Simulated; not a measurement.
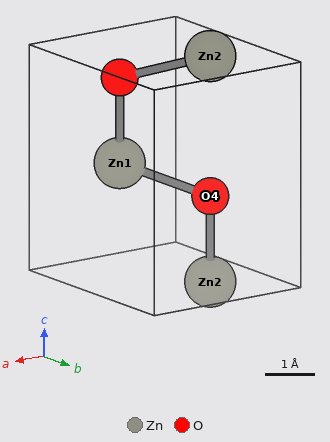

**Figure 1.** The input geometry (ball-and-stick view of the cell of the calculation, seen at an oblique angle; atoms are numbered from 1 in the order of the input).

## Single-point calculation, with input and output: ZnO

System: ZnO (P6₃mc, 4 atoms in the cell).
Method: DFT PBE, scalar-relativistic, plane waves, PAW, no spin polarisation.

The structure derives from a Materials Project entry. Figures and captions count atoms from 1; the log counts them from 0 in places.

**Input file**
```yaml
crystal:
  lattice:
    - [3.2373510235, 0.0, 0.0]
    - [-1.6186755117, 2.8036282273, 0.0]
    - [0.0, 0.0, 5.2220613]
  atoms:
    - { symbol: Zn, position: [0.66666667, 0.33333333, 0.5005917] }
    - { symbol: Zn, position: [0.33333333, 0.66666667, 0.0005917] }
    - { symbol: O, position: [0.66666667, 0.33333333, 0.8797183] }
    - { symbol: O, position: [0.33333333, 0.66666667, 0.3797183] }
basis:
  ecutwfc: 420
kpoints:
  mp_grid: { grid: [6, 6, 4] }
hamiltonian:
  xc: pbe
scf:
  occupations: { method: gaussian, width: 0.1 }
output:
  forces: true
  stress: true
  eigenvalues: true
```

Machine: 8 threads of Arm Neoverse V1, 24 GiB of memory available, shared host.

Launched with:
```bash
dft run input.yaml --threads 8 --pin off --max-ram 16384MiB --backend cpu --events-out ev --progress --plain --runs-dir out
```

**Log**
```
Engine: dft, aarch64-unknown-linux-gnu
Pseudopotentials: kind: paw
Pseudopotential: Zn, paw, valence charge 12, recommended cutoff 420 eV (normal), Zn.paw
Pseudopotential: O, paw, valence charge 6, recommended cutoff 420 eV (normal), O.paw
Functional definition: PBE
  parameter kappa = 0.804
  parameter beta = 0.06672455060314922
  exchange = pbe_x(kappa = kappa, mu = beta*pi^2/3)
  correlation = pbe_c(beta = beta)
Crystal: 4 atoms, lattice volume = 47.397 Å³
Basis set: ecut = 420 eV, 941 PW (Γ), exchange–correlation on 48×48×72 points (8 copies of the dense FFT grid, shifted against one another)
Bands: 22, of which v1, the nominal top of the filled ones, is band 18 counted from 1 (17 counted from 0)
Symmetry: 12 space group operations
Space group: P63mc (ITA 186), of the structure as read, at distance tolerance 3.6e-5 Å
k-points: 21 of 144 (time reversal used)
Non-local potential: Zn, projectors of the file, l = 0: 2, l = 1: 2, l = 2: 3, l = 3: 1
Non-local potential: O, projectors of the file, l = 0: 2, l = 1: 2, l = 2: 1
PAW form: soft (Blöchl's): semilocal exchange-correlation on the pseudo side does not see the compensation charge
PAW one-centre angular grid: Zn, 590 points (default); XC on 64 Gauss nodes
PAW one-centre angular grid: O, 110 points (default); XC on 64 Gauss nodes
Initial density: superposition of atomic densities (neutral atoms: chi_scale 0, normalization atom), corrected by the library's trained network
Initial wavefunctions: pseudopotential atomic-orbital guess
Functional: x = pbe(κ = 0.804, μ = 0.2195149727645171), c = pbe(β = 0.06672455060314922)
SCF iter   1: F=—  HF=-7773.657821 eV  |F-HF|=—  |Δ(HF+E_count)|=         —  Δρ=7.14e-4  dr2=8.41e-5  ethr=1.77e-3  ⟨swp⟩=5.6  Hψ=2012  notcnv=0
preconditioner: auto → Resta (q_TF=auto, 2.606 Å⁻¹)  ε∞=7.5  [insulator: Δε(μ)=0.803 eV  Ē_g=12.724 eV  σ=0.100 eV  W_gap=1.00  n_scr=22 (ndim 8)  ℏωp=32.4 eV  f_vac=0.034  D(μ)=0.00/eV (n_scr^D=0)  ε∞_Penn≈7.5]
SCF iter   2: F=—  HF=-7773.658914 eV  |F-HF|=—  |Δ(HF+E_count)|=   1.09e-3  Δρ=4.01e-4  dr2=2.54e-5  ethr=2.34e-7  ⟨swp⟩=2.8  Hψ=1148  notcnv=0
SCF iter   3: F=—  HF=-7773.658996 eV  |F-HF|=—  |Δ(HF+E_count)|=   8.13e-5  Δρ=2.34e-4  dr2=1.20e-5  ethr=7.05e-8  ⟨swp⟩=2.0  Hψ=795  notcnv=0
SCF iter   4: F=—  HF=-7773.659037 eV  |F-HF|=—  |Δ(HF+E_count)|=   4.12e-5  Δρ=9.46e-5  dr2=2.91e-6  ethr=3.35e-8  ⟨swp⟩=2.0  Hψ=816  notcnv=0
SCF iter   5: F=—  HF=-7773.659039 eV  |F-HF|=—  |Δ(HF+E_count)|=   2.52e-6  Δρ=2.72e-5  dr2=3.25e-7  ethr=8.09e-9  ⟨swp⟩=2.0  Hψ=795  notcnv=0
SCF iter   6: F=-7773.659040 eV  HF=-7773.659040 eV  |F-HF|=7.91e-8  |Δ(HF+E_count)|=   2.05e-7  Δρ=1.06e-5  dr2=3.86e-8  ethr=2.78e-10  ⟨swp⟩=5.3  Hψ=2072  notcnv=0
SCF 1 converged in 6 iterations: F = -7773.659040 eV  dr2 = 3.86e-8
  greatest PAW one-centre occupation: 0.987 electrons in one spin orbital (limit 2), on the Zn atom at site 0 (counted from 0), in its partial waves of l = 2
```

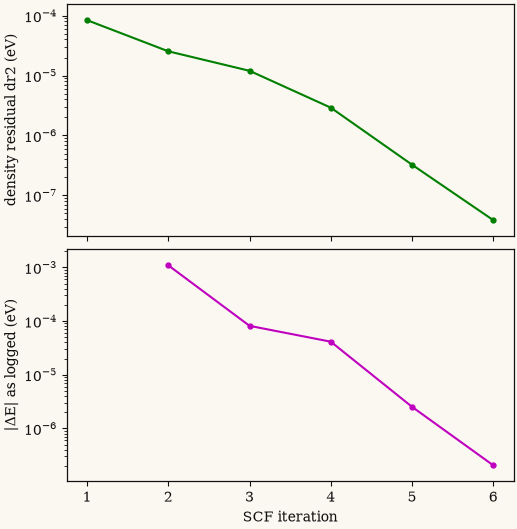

**Figure 2.** Convergence of the self-consistent field: density residual dr2 and size of the energy change against the SCF iteration. The residual falls at every step.

```
SCF converged after 6 iterations
Free energy (F): -7773.659040 eV
Harris-Foulkes:  -7773.659040 eV  (|F-HF|=7.91e-8)
Internal energy: -7773.659040 eV  (E = F + TS)
E sigma→0 (E₀):  -7773.659040 eV
Fermi energy:    7.699011 eV
--- Per-component energies (eV) ---
  E_band       = 67.444188
  E_kinetic    = 612.216704
  E_local      = -3996.706769  (includes V_loc(G=0)·N_el)
  E_nonlocal   = 1335.463846
  E_hartree    = 1642.991233
  E_xc         = -420.135843
  E_vxc        = -290.106255  (∫ρ·V_xc dr)
  E_paw        = -3980.526525  (= ΣΔE_a)
  E_vpaw       = -879.410574  (= ΣTr[D̂ρ^β])
  E_aug_tail   = 0.004206  (compensation charges beyond the density's cutoff)
  E_ewald      = -2966.965891
  E_smearing   = -0.000000  (= −TS)
  E_closure    = 0.000000  (closes the sum)
  Σ components = -7773.659040   (vs F -7773.659040, Δ=0.00e0)
--- Forces (eV/Å), atoms counted from 1 ---
  atom   1  Zn    -0.00000000     0.00000000    -0.00236733
  atom   2  Zn     0.00000000    -0.00000000    -0.00236733
  atom   3  O      0.00000000    -0.00000000     0.00234759
  atom   4  O     -0.00000000     0.00000000     0.00234759
  max |Σ_I F_I| component: 3.95e-5 eV/Å
--- Stress (GPa, compression-positive) ---
        5.525532       0.000000       0.000000
       -0.000000       5.525532      -0.000000
        0.000000       0.000000       5.575420
  P = ⅓ Tr σ = 5.5422 GPa (55.422 kbar)
--- Band table (eV; the first three rows and the last of 21) ---
  k-point 0: bands = ["-10.8198", "-10.0905", "1.5664", "1.5664", "1.6110", "1.6298", "1.7609", "1.7609", "2.7561", "2.7561", "2.9669", "2.9669", "3.2430", "6.4973", "6.4973", "7.2035", "7.2947", "7.2947", "8.0949", "12.5537", "15.5052", "20.2473"]
  k-point 1: bands = ["-10.7182", "-10.2027", "1.4344", "1.5054", "1.5828", "1.5828", "1.7191", "1.7191", "2.7974", "2.7974", "2.9477", "2.9477", "3.8675", "6.2543", "6.6162", "6.6162", "7.1803", "7.1803", "9.2282", "12.0282", "15.9871", "19.5963"]
  k-point 2: bands = ["-10.4657", "-10.4657", "1.3549", "1.3549", "1.6384", "1.6384", "1.6384", "1.6384", "2.8832", "2.8832", "2.8832", "2.8832", "5.0406", "5.0406", "6.9002", "6.9002", "6.9002", "6.9002", "10.7611", "10.7611", "17.3839", "17.3839"]
  k-point 20: bands = ["-9.9486", "-9.9486", "1.5474", "1.5474", "1.7745", "1.7745", "2.3364", "2.3364", "2.7619", "2.7619", "3.2881", "3.2881", "3.5721", "3.5721", "4.5961", "4.5961", "6.0351", "6.0351", "15.3132", "15.3132", "15.3156", "15.3156"]
```

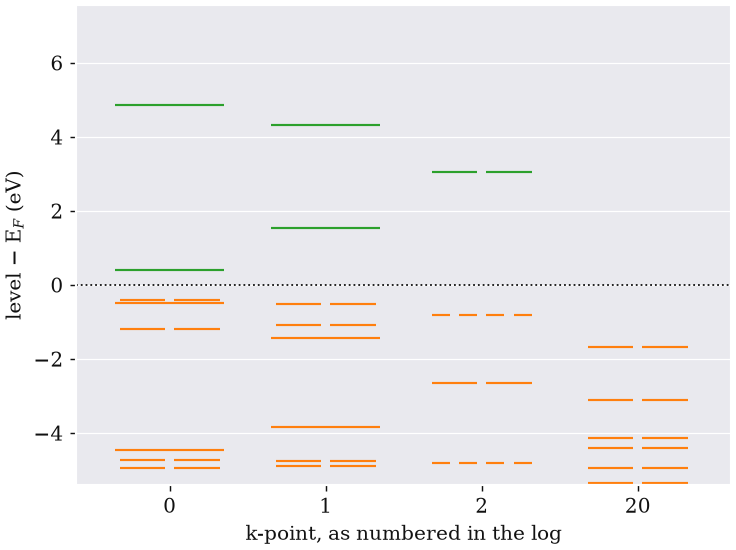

**Figure 3.** Kohn–Sham levels near the Fermi level (dotted) at the few k-points that the log prints; levels within 0.02 eV of each other stand side by side. Among these points the highest filled and lowest empty levels are 0.80 eV apart, which is the gap on the mesh.

**Summary**

```csv
quantity,value
outcome,converged
space group (tolerance 0.01 Å),P6₃mc (186)
electrons treated,36
free energy,−7773.6590 eV
Fermi energy,7.699 eV
gap on the k-point mesh,0.80 eV
pressure,5.54 GPa
largest force (length of the vector),0.002 eV/Å
wall time,0.54 s (CPU time 2.9 s)
peak memory,0.38 GiB
```

**Remarks**

The cell is under a pressure of 5.5 GPa at this level, so it is not at its equilibrium volume.
